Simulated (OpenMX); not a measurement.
Consider Mo.

```xyz
2
Lattice="3.1676 0.0000 0.0000 0.0000 3.1676 0.0000 0.0000 0.0000 3.1676" Properties=species:S:1:pos:R:3 pbc="T T T"
Mo    0.0000    0.0000    0.0000
Mo    1.5838    1.5838    1.5838
```

Space group Im-3m; a structure from a database of computed crystals, not necessarily the ambient phase; spin-polarised.

Level of theory: OpenMX Kohn-Sham DFT of a periodic cell, PBE with D2, DFT+U, OpenMX 2013 LDA set (OpenMX).

> What can the converged valence pseudo-density tell about the bonding?

Mo–Mo (2.74 Å): the density is about 0.41 e/Å³ at the midpoint.

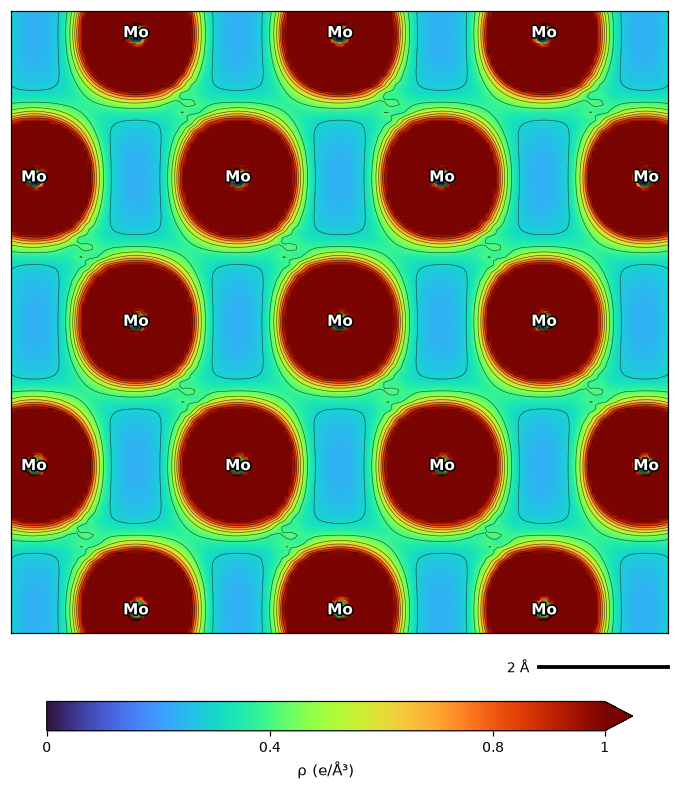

Computed valence pseudo-density on the (101̄) plane of the conventional cell. 

The density is the valence pseudo-density of a pseudopotential calculation; it isn't the true density close to the nuclei.

Cost: the OpenMX run behind this needed 2 min (wall time) on one thread of Arm Neoverse V2. The command was `openmx Mo.dat -nt 1 > Mo.std`. The host was shared with other jobs, which can slow a run.
